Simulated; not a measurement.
# MgO (Fm-3m): C_O, q = −2, part 2 of 2

Aim: the structure, spin and electronic states of C_O in MgO (Fm-3m) with charge −2. The model is a cell of 54 host atoms with 1 O taken out and 1 C put in.

Plane-wave PAW DFT, r2SCAN; relaxation and single points of a defect supercell at fixed charge in a uniform background.

So far: The structure; Relaxing the atoms, r2SCAN.

## Step 3: Single point

Level of this step: plane-wave PAW DFT, r2SCAN; single point of a charged defect supercell on the structure relaxed with r2SCAN; PAW set soft_1.

Defect states can disperse in a cell of this size, so the energy is taken again at a 2×2×2 shifted mesh, on the relaxed structure. This run also reports how far each state near the gap is spread.

The sampling is now a 2×2×2 shifted mesh.

File qm2.point/input.yaml:

```yaml
crystal:
  checkpoint: "../qm2.relax.run"
  host: checkpoint
total_charge: -2
basis:
  ecutwfc: 500
  xc_grid: 2
hamiltonian:
  xc: r2scan
  pseudopotentials: { kind: paw, paw: { folder: soft_1 } }
kpoints:
  mp_grid: { grid: [2, 2, 2], shift: [0.5, 0.5, 0.5] }
scf:
  occupations: { method: fermi_dirac, width: 0.01 }
  max_iter: 80
output:
  forces: true
  eigenvalues: true
  charged_corrections:
    epsilon: 3.24
    static_epsilon: 10.37
    defect_position: [0.5, 0.5, 0.5]
  eigenstates: { localisation: true }
  populations: true
checkpoint:
  read: "../qm2.relax.run"
  write: "../qm2.point.run"
  compress: false
  write_wavefunctions: false
  write_every: 100000
```

Started as:

```
$ dft run input.yaml --threads 4 --pin off --max-ram 15073MiB --backend cpu --events-out ev --progress --plain --runs-dir out
```

Numbers of over 12 decimals in the logs are rounded to 6 here.

The program printed:

```text
[...]
crystal.checkpoint: the structure is that of <dir>, a `relax` run, at its step 5: its result, under r2scan at a charge of -2 e; 54 atoms read, 0 with a starting moment; crystal.structure_sha256 for this input is
[...]
Crystal: 54 atoms, lattice volume = 502.776 Å³
Basis set: ecut = 500 eV, 12675 PW (Γ), exchange–correlation on 144×144×144 points (8 copies of the dense FFT grid, shifted against one another)
Bands: 270, of which v1, the nominal top of the filled ones, is band 216 counted from 1 (215 counted from 0)
Symmetry: 1 space group operations
[...]
k-points: 4 of 8 (time reversal used)
[...]
SCF iter   7: F=-67108.549154 eV  HF=-67108.549154 eV  |F-HF|=3.33e-9  |Δ(HF+E_count)|=   6.21e-8  Δρ=2.48e-6  dr2=1.44e-8  dr2_τ=2.60e-9  ethr=2.31e-11  ⟨swp⟩=7.8  Hψ=4310  notcnv=0
SCF 1 converged in 7 iterations: F = -67108.549154 eV  dr2 = 1.44e-8
[...]
SCF converged after 7 iterations
Free energy (F): -67108.549154 eV
[...]
Internal energy: -67108.549154 eV  (E = F + TS)
E sigma→0 (E₀):  -67108.549154 eV
Fermi energy:    12.519703 eV
[...]
--- Forces (eV/Å), atoms counted from 1 ---
  atom   1  Mg    -0.00118573    -0.00071635    -0.00126639
  atom   2  O     -0.00223657    -0.00161737    -0.00408479
  [... 23 atoms left out ...]
  atom  26  O      0.00811897     0.00805440     0.00536060
  [... 1 atom left out ...]
  atom  28  C      0.00090045     0.00341333    -0.00013644
  atom  29  Mg    -0.01085489    -0.00405779    -0.03259538
  [... 3 atoms left out ...]
  atom  33  Mg    -0.01178822    -0.03135807    -0.01135619
  [... 1 atom left out ...]
  atom  35  Mg     0.03634244     0.01017600     0.01285611
  [... 8 atoms left out ...]
  atom  44  O      0.01669979    -0.00232337    -0.01522150
  atom  45  Mg    -0.03205780    -0.01168424    -0.01615329
  atom  46  O     -0.00063417    -0.00501956    -0.01146112
  atom  47  Mg     0.01456626     0.03454403     0.00890991
  [... 3 atoms left out ...]
  atom  51  Mg     0.01107894     0.00751015     0.03527751
  [... 3 atoms left out ...]
  max |Σ_I F_I| component: 7.43e-3 eV/Å
--- Charged-cell corrections in eV (Makov–Payne, q = -2.000 e, ε = 3.240 of the electrons, 10.370 with the ions) ---
[...]
E_corr1          = +3.228629  (monopole, q²α_M/2εL)
  F Makov-Payne    = n/a  (the rows are of the electrons' constant alone; dft place-levels tells what screens the charge)
[...]
--- Band table (eV) ---
[...]
[... further k-points left out ...]
--- Löwdin populations: 54 sites ---
  site symbol       q [e]
     0     Mg      8.4435
     1      O      7.4359
  [... 23 atoms left out ...]
    25      O      7.4402
  [... 1 atom left out ...]
    27      C      6.5403
    28     Mg      8.4885
  [... 3 atoms left out ...]
    32     Mg      8.4885
  [... 1 atom left out ...]
    34     Mg      8.4885
  [... 8 atoms left out ...]
    43      O      7.4403
    44     Mg      8.4885
    45      O      7.4402
    46     Mg      8.4885
  [... 3 atoms left out ...]
    50     Mg      8.4885
  [... 3 atoms left out ...]
  spilling = 0.009062 (of n_electrons = 432.000000)
```

Elapsed: 60 s, on 4 threads of Arm Neoverse V1, shared host; peak memory 3.4 GiB.

Under r2SCAN at a 2×2×2 shifted mesh the largest force component on this structure is 0.04 eV/Å.

From eigenstates.tsv, first k-point; energies on the run's zero. The participation number counts the atoms that a state is spread over, of 54; bands count from 0.

| spin | band | energy (eV) | occupation | participation | largest share on | share |
| --- | --- | --- | --- | --- | --- | --- |
| both | 210 | 7.264 | 2.00 | 20.4 | O22 | 0.08 |
| both | 211 | 7.481 | 2.00 | 27.9 | O30 | 0.05 |
| both | 212 | 7.481 | 2.00 | 27.9 | O46 | 0.05 |
| both | 213 | 11.014 | 2.00 | 3.2 | C28 | 0.55 |
| both | 214 | 11.149 | 2.00 | 3.1 | C28 | 0.55 |
| both | 215 | 11.150 | 2.00 | 3.1 | C28 | 0.55 |
| both | 216 | 13.883 | 0.00 | 52.0 | O6 | 0.03 |
| both | 217 | 15.777 | 0.00 | 52.0 | O6 | 0.03 |
| both | 218 | 16.392 | 0.00 | 50.2 | O2 | 0.03 |
| both | 219 | 16.427 | 0.00 | 48.2 | O18 | 0.03 |
| both | 220 | 16.427 | 0.00 | 48.2 | O6 | 0.04 |

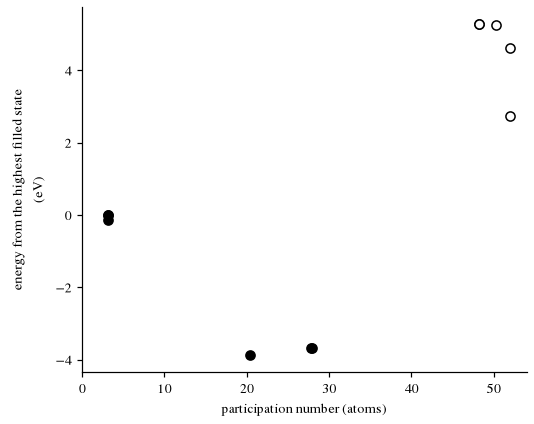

States next to the filling edge at the first k-point: energy against spread. Filled marks are occupied, open marks empty.

Under r2SCAN at the first k-point of a 2×2×2 shifted mesh, the highest filled state is spread over 3 of 54 atoms, and the lowest empty one, 2.73 eV above it, is spread over 52 of 54 atoms.

Valence electrons by atom (Löwdin), nearest atoms first, with the excess over far atoms of the same element, which can also hold differences between inequivalent host sites (the log counts sites from 0):

```
atom  distance from the centre (Å)  electrons  excess
 C28                          0.00      6.540       -
Mg51                          2.04      8.488   0.048
Mg45                          2.04      8.488   0.048
Mg33                          2.04      8.488   0.048
Mg47                          2.04      8.489   0.048
Mg35                          2.05      8.489   0.048
Mg29                          2.05      8.489   0.048
 O44                          3.06      7.440   0.007
```

From the caveats of place-levels on the r2SCAN run of this state at a 2×2×2 shifted mesh, each cut to its opening words:

- charge −2: it parts from the run that its charge is read beside by 2 carriers, of which the mean alone is read, by its potential at epsilon 3.24, taken for that of held [...]
- charge −2: its alignment with the host at atomic sites is doubtful: the cell is too small to show whether the defect's potential has decayed: take a larger one

## Step 4: Outcome

| Property | Result |
| --- | --- |
| charge | −2 |
| total moment | none, the run has no spin polarisation |
| energy gained in the first finished relaxation of this state as set up | 2.25 eV, from the randomly displaced start |
| largest displacement from the ideal sites | 0.08 Å |
| neighbours of C28 | Mg 2.04, Mg 2.04, Mg 2.04, Mg 2.04, Mg 2.04, Mg 2.04 Å |
| correction by place-levels, image charge and alignment (r2SCAN) | 1.03 eV |
| move of C28 off its site | 0.00 Å |
| highest filled state at the first k-point | spread over 3 of 54 atoms |
| lowest empty state at the first k-point | 2.73 eV above it, spread over 52 of 54 atoms |

At charge −2 the cell relaxes by 2.25 eV from its start (a figure that depends in part on that start) in its first finished relaxation; after the last one (r2SCAN) atoms stand up to 0.08 Å from the ideal sites; at the first k-point the highest filled state is spread over 3 of 54 atoms and the lowest empty one lies 2.73 eV above it. place-levels (r2SCAN) holds charge −2 at 0 μB, and puts (−1/−2) at 4.34 eV above the valence top, with a gap of 5.68 eV. The energy fell by 2.250 eV from the randomly displaced start; against the sites as typed, O12 ends farthest off, by 0.08 Å, once the mean shift is taken out. Against a neutral run at the same places, place-levels reads the difference in charge as narrow (0.90 Å where it is widest against the cell, wide from 1.26 Å); the carrier so read can be that of either run. Limits: the images are only 8.9 Å apart; r2SCAN makes the gap too small and tends to spread out bound carriers.

[Logs are printed without paths, hosts, clocks, repeated set-up lines and the standing remarks that a program may print on its own settings, such as how far it seeks lower states.]

[Hosts, paths, dates, database ids (printed as entryN), source tags and the programs' standing remarks are cut or masked in the printed files.]

[A defect's name tells the site on which it was built; relaxed atoms can leave that site.]

[For some hosts the program warned that the k-mesh of the response run may be too coarse for force constants and the static dielectric constant; such warnings are not shown here.]
